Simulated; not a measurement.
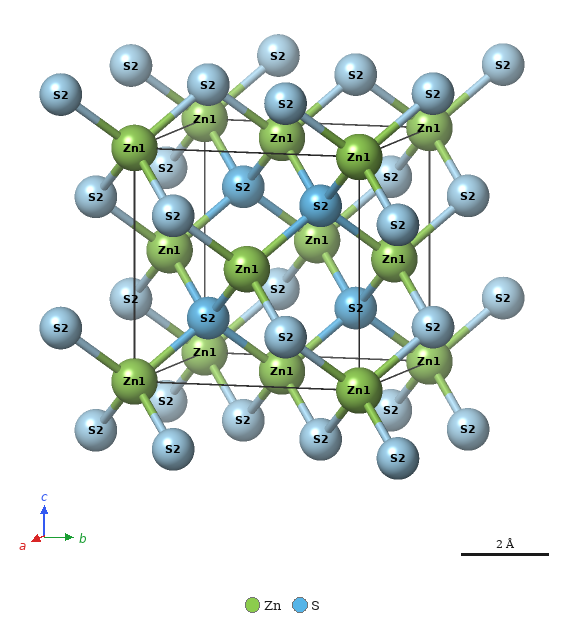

*The structure as given in the input (ball-and-stick view of the cell 4 times as large as that of the calculation, set on its symmetry axes, seen slightly off an axis; neighbours outside the cell are drawn fainter; atoms are numbered from 1 in the order of the input).*

Near neighbours in the crystal (not all of them lie inside the picture): Zn has 4 S at 2.36 Å; S has 4 Zn at 2.36 Å.

Geometry relaxation, with input and output: ZnS

ZnS (2 atoms in the cell), computed with DFT PBE, scalar-relativistic, plane waves, PAW, no spin polarisation.

The structure was made by swapping elements on the sites of another compound; it need not be a known phase. It belongs to a series of runs on one base structure; here: Cd -> Zn, Te -> S on all its sites, cell and atoms relaxed. Figures and captions count atoms from 1; the log counts them from 0 in places.

Input:
```yaml
crystal:
  lattice:
    - [0.0, 2.7218446562, 2.7218446562]
    - [2.7218446562, 0.0, 2.7218446562]
    - [2.7218446562, 2.7218446562, 0.0]
  atoms:
    - { symbol: Zn, position: [0.0, 0.0, 0.0] }
    - { symbol: S, position: [0.25, 0.25, 0.25] }
basis:
  ecutwfc: 420
kpoints:
  mp_grid: { grid: [8, 8, 8] }
hamiltonian:
  xc: pbe
scf:
  occupations: { method: gaussian, width: 0.02 }
output:
  forces: true
  stress: true
  eigenvalues: true
relax:
  adjacent_minimum: "off"
  f_tol: 0.01
  max_steps: 60
  cell: { stress_tol: 0.1 }
```

Machine: 1 thread of Arm Neoverse V2, 24 GiB of memory available, shared host.

Command:
```bash
dft run input.yaml --threads 1 --pin off --max-ram 2560MiB --backend cpu --events-out ev --progress --plain --runs-dir out
```

What the program printed:
```
Engine: dft, aarch64-unknown-linux-gnu
Pseudopotentials: kind: paw
Pseudopotential: Zn, paw, valence charge 12, recommended cutoff 420 eV (normal), Zn.paw
Pseudopotential: S, paw, valence charge 6, recommended cutoff 420 eV (normal), S.paw
Functional definition: PBE
  parameter kappa = 0.804
  parameter beta = 0.06672455060314922
  exchange = pbe_x(kappa = kappa, mu = beta*pi^2/3)
  correlation = pbe_c(beta = beta)
Crystal: 2 atoms, lattice volume = 40.329 Å³
Basis set: ecut = 420 eV, 749 PW (Γ), exchange–correlation on 54×54×54 points (8 copies of the dense FFT grid, shifted against one another)
Bands: 13, of which v1, the nominal top of the filled ones, is band 9 counted from 1 (8 counted from 0)
Symmetry: 24 space group operations
Space group: F-43m (ITA 216), of the structure as read, at distance tolerance 3.4e-5 Å
k-points: 29 of 512 (time reversal used)
Non-local potential: Zn, projectors of the file, l = 0: 2, l = 1: 2, l = 2: 3, l = 3: 1
Non-local potential: S, projectors of the file, l = 0: 2, l = 1: 2, l = 2: 2
PAW form: soft (Blöchl's): semilocal exchange-correlation on the pseudo side does not see the compensation charge
PAW one-centre angular grid: Zn, 590 points (default); XC on 64 Gauss nodes
PAW one-centre angular grid: S, 110 points (default); XC on 64 Gauss nodes
Initial density: superposition of atomic densities (neutral atoms: chi_scale 0, normalization atom), corrected by the library's trained network
Initial wavefunctions: pseudopotential atomic-orbital guess
Functional: x = pbe(κ = 0.804, μ = 0.2195149727645171), c = pbe(β = 0.06672455060314922)
SCF iter   1: F=—  HF=-4222.733836 eV  |F-HF|=—  |Δ(HF+E_count)|=         —  Δρ=5.97e-4  dr2=1.96e-4  ethr=1.77e-3  ⟨swp⟩=5.8  Hψ=2261  notcnv=0
preconditioner: auto → none  [insulator: Δε(μ)=2.007 eV  Ē_g=12.099 eV  σ=0.020 eV  W_gap=1.00  n_scr=14 (ndim 8)  ℏωp=24.8 eV  f_vac=0.030  D(μ)=0.00/eV (n_scr^D=0)  ε∞_Penn≈5.2]
SCF iter   2: F=—  HF=-4222.734129 eV  |F-HF|=—  |Δ(HF+E_count)|=   2.92e-4  Δρ=4.94e-4  dr2=4.50e-5  ethr=1.09e-6  ⟨swp⟩=2.4  Hψ=949  notcnv=0
SCF iter   3: F=—  HF=-4222.734163 eV  |F-HF|=—  |Δ(HF+E_count)|=   3.40e-5  Δρ=1.65e-4  dr2=7.44e-6  ethr=2.50e-7  ⟨swp⟩=2.0  Hψ=609  notcnv=0
SCF iter   4: F=—  HF=-4222.734168 eV  |F-HF|=—  |Δ(HF+E_count)|=   5.67e-6  Δρ=7.21e-5  dr2=9.59e-7  ethr=4.13e-8  ⟨swp⟩=2.0  Hψ=609  notcnv=0
SCF iter   5: F=—  HF=-4222.734172 eV  |F-HF|=—  |Δ(HF+E_count)|=   3.57e-6  Δρ=3.16e-5  dr2=2.85e-7  ethr=5.33e-9  ⟨swp⟩=2.0  Hψ=638  notcnv=0
SCF iter   6: F=-4222.734172 eV  HF=-4222.734172 eV  |F-HF|=8.16e-9  |Δ(HF+E_count)|=   4.54e-7  Δρ=3.46e-6  dr2=2.22e-9  ethr=5.56e-10  ⟨swp⟩=5.3  Hψ=1831  notcnv=0
SCF 1 converged in 6 iterations: F = -4222.734172 eV  dr2 = 2.22e-9
  greatest PAW one-centre occupation: 0.983 electrons in one spin orbital (limit 2), on the Zn atom at site 0 (counted from 0), in its partial waves of l = 2
relax step   1: F+E_penalty+E_count = -4222.73417229 eV  Δ(F+E_penalty+E_count) = +0.000e0 eV  max|allowed force component| = 2.035e-16 eV/Å  Δτ_max = 0.0000 Å  P = -0.003 GPa  Ω = 40.329 Å³  (6 SCF iters, dr2 threshold 1.00e-7 eV, accepted)
Initial density: handed on by an earlier stage of this run
Initial wavefunctions: pseudopotential atomic-orbital guess (no wavefunctions were taken with the density)
iter 1 solved again at ethr=1.81e-7 eV; its pass at ethr=3.10e-3 eV (dr2=3.25e-5 eV) is discarded
SCF iter   1: F=—  HF=-4222.734162 eV  |F-HF|=—  |Δ(HF+E_count)|=         —  Δρ=3.34e-6  dr2=2.04e-9  ethr=1.81e-7  ⟨swp⟩=3.0  Hψ=3259  notcnv=0
eigensolver tolerance schedule: the retry pair's looser diagonalisation over-reported the residual by 15917.47 of it (diagonalisation noise at 12.97 of the residual, at the tolerance the schedule requests for it); recorded, not acted on — ethr = c·dr2/N_el stays at c = 1.0e-1
preconditioner: auto → none  [insulator: Δε(μ)=2.015 eV  Ē_g=12.097 eV  σ=0.020 eV  W_gap=1.00  n_scr=14 (ndim 8)  ℏωp=24.8 eV  f_vac=0.029  D(μ)=0.00/eV (n_scr^D=0)  ε∞_Penn≈5.2]
SCF iter   2: F=—  HF=-4222.734172 eV  |F-HF|=—  |Δ(HF+E_count)|=   1.01e-5  Δρ=1.99e-6  dr2=6.14e-10  ethr=1.14e-11  ⟨swp⟩=3.0  Hψ=825  notcnv=0
SCF iter   3: F=—  HF=-4222.734172 eV  |F-HF|=—  |Δ(HF+E_count)|=   2.97e-9  Δρ=7.63e-7  dr2=1.83e-10  ethr=3.41e-12  ⟨swp⟩=2.0  Hψ=638  notcnv=0
SCF iter   4: F=-4222.734172 eV  HF=-4222.734172 eV  |F-HF|=3.27e-11  |Δ(HF+E_count)|=  4.00e-11  Δρ=3.06e-7  dr2=2.72e-11  ethr=1.00e-12  ⟨swp⟩=4.8  Hψ=1345  notcnv=0
SCF 2 converged in 4 iterations: F = -4222.734172 eV  dr2 = 2.72e-11
relax step   2: F+E_penalty+E_count = -4222.73417229 eV  Δ(F+E_penalty+E_count) = -8.786e-10 eV  max|allowed force component| = 1.943e-16 eV/Å  Δτ_max = 0.0000 Å  P = -0.003 GPa  Ω = 40.329 Å³  stress off target by 2.92e-3 GPa  SCF on the basis re-selected at this cell (its energy is not comparable with the rows above)  (4 SCF iters)
```

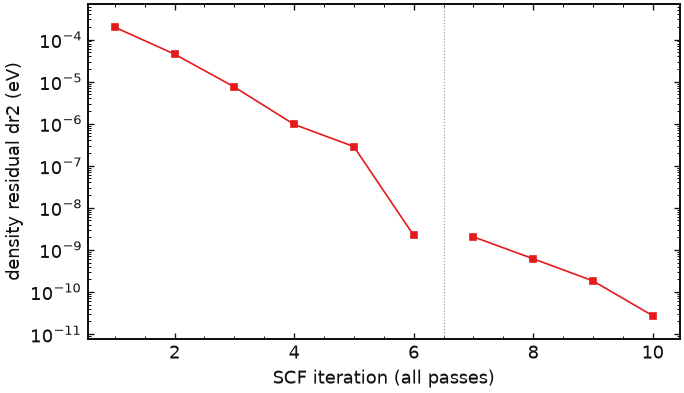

*Convergence of the self-consistent field: density residual dr2 against the SCF iteration. The dotted lines part the SCF passes of the relaxation: geometry steps, rejected trials and re-solves on a re-selected basis.*

The passes take 6 and 4 iterations.

```
basis re-selected at this cell: Δ(F+E_penalty+E_count) = -8.786e-10 eV, ΔP = +0.000 GPa vs the last step (what re-selecting the basis moved, of the pressure what is left beyond the Pulay correction that the steps carried, after the strain that the cell walked since its last selection, with what the two solves' SCF thresholds leave and, on support functions, any second-order correction that the steps lacked; it is no measure of the basis error at this ecutwfc). This SCF's stress stands 2.92e-3 GPa from its target on what of the cell is left free (relax.cell.stress_tol is 1.00e-1 GPa) and its largest allowed force component is 1.94e-16 eV/Å (relax.f_tol is 1.00e-2 eV/Å): within both
SCF converged after 4 iterations
Free energy (F): -4222.734172 eV
Harris-Foulkes:  -4222.734172 eV  (|F-HF|=3.27e-11)
Internal energy: -4222.734172 eV  (E = F + TS)
E sigma→0 (E₀):  -4222.734172 eV
Fermi energy:    6.512337 eV
--- Per-component energies (eV) ---
  E_band       = 1.333533
  E_kinetic    = 237.796322
  E_local      = -2055.219158  (includes V_loc(G=0)·N_el)
  E_nonlocal   = 642.909201
  E_hartree    = 858.885880
  E_xc         = -234.109569
  E_vxc        = -139.162614  (∫ρ·V_xc dr)
  E_paw        = -2428.755453  (= ΣΔE_a)
  E_vpaw       = -402.761907  (= ΣTr[D̂ρ^β])
  E_aug_tail   = -0.000347  (compensation charges beyond the density's cutoff)
  E_ewald      = -1244.241049
  E_smearing   = -0.000000  (= −TS)
  E_closure    = 0.000000  (closes the sum)
  Σ components = -4222.734172   (vs F -4222.734172, Δ=0.00e0)
--- Forces (eV/Å), atoms counted from 1 ---
  atom   1  Zn     0.00000000    -0.00000000     0.00000000
  atom   2  S     -0.00000000     0.00000000    -0.00000000
  max |Σ_I F_I| component: 1.85e-17 eV/Å
--- Stress (GPa, compression-positive) ---
       -0.002920       0.000000      -0.000000
        0.000000      -0.002920       0.000000
       -0.000000       0.000000      -0.002920
  P = ⅓ Tr σ = -0.0029 GPa (-0.029 kbar)
--- Band table (eV; the first three rows and the last of 29) ---
  k-point 0: bands = ["-7.4871", "-0.7465", "-0.7465", "-0.7465", "-0.2721", "-0.2721", "5.5049", "5.5049", "5.5049", "7.5195", "11.8896", "11.8896", "11.8896"]
  k-point 1: bands = ["-7.3747", "-0.7435", "-0.7265", "-0.7265", "-0.2737", "-0.2737", "4.4046", "5.3632", "5.3632", "8.3426", "11.7836", "12.1346", "12.1346"]
  k-point 2: bands = ["-7.0818", "-0.6924", "-0.6825", "-0.6825", "-0.2706", "-0.2706", "2.7242", "5.0538", "5.0538", "8.9094", "12.3715", "12.4963", "12.4963"]
  k-point 28: bands = ["-6.2947", "-0.6133", "-0.4788", "-0.3234", "-0.3078", "0.1061", "1.0209", "2.8618", "2.8760", "11.2004", "11.4300", "13.3096", "13.7085"]
--- Relaxed structure (1 steps of the walk, 1 accepted, 1 SCFs on fresh bases) ---
  F+E_penalty+E_count = -4222.73417229 eV   max|allowed force component| = 1.943e-16 eV/Å   (the final SCF, on the basis selected at the relaxed cell)
  cell:  # Å, volume = 40.3292 Å³
    - [0.0, 2.7218446562, 2.7218446562]
    - [2.7218446562, 0.0, 2.7218446562]
    - [2.7218446562, 2.7218446562, 0.0]
  atoms:
    - { symbol: Zn, position: [0.0, 0.0, 0.0] }
    - { symbol: S, position: [0.25, 0.25, 0.25] }
```

Trajectory as extended XYZ (Å, eV, eV/Å), 2 frames, from step=1 to step=2:
```
2
Lattice="0.0000 2.7218 2.7218 2.7218 0.0000 2.7218 2.7218 2.7218 0.0000" Properties=species:S:1:pos:R:3:forces:R:3 step=1 energy=-4222.73417 pressure_GPa=-0.00
Zn    0.0000    0.0000    0.0000    0.0000   0.0000   0.0000
S     1.3609    1.3609    1.3609    0.0000   0.0000   0.0000
2
Lattice="0.0000 2.7218 2.7218 2.7218 0.0000 2.7218 2.7218 2.7218 0.0000" Properties=species:S:1:pos:R:3:forces:R:3 step=2 energy=-4222.73417 pressure_GPa=-0.00
Zn    0.0000    0.0000    0.0000    0.0000   0.0000   0.0000
S     1.3609    1.3609    1.3609    0.0000   0.0000   0.0000
```

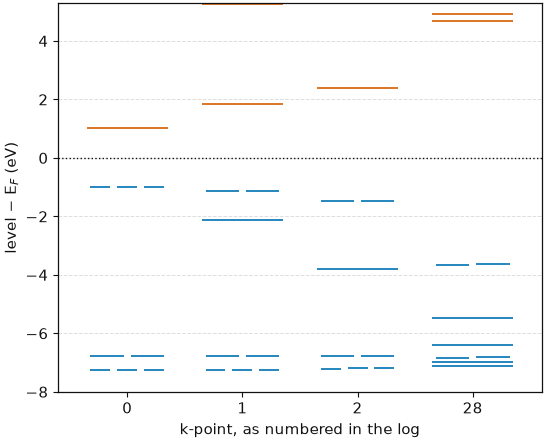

*Kohn–Sham levels near the Fermi level (dotted) at the few k-points that the log prints; levels within 0.02 eV of each other stand side by side.*

Among these points the highest filled and lowest empty levels are 2.01 eV apart, which is the gap on the mesh.

Summary:

- outcome: converged
- space group (tolerance 0.01 Å): F-43m (216)
- electrons treated: 18
- free energy: −4222.7342 eV
- Fermi energy: 6.512 eV
- gap on the k-point mesh: 2.01 eV
- pressure: 0.00 GPa
- final volume: 40.33 Å³
- largest force (length of the vector) at the end: under 0.001 eV/Å
- final cell: a = 3.849 Å, b = 3.849 Å, c = 3.849 Å, α = 60.00°, β = 60.00°, γ = 60.00°
- wall time: 3.2 s
- peak memory: 0.3 GiB
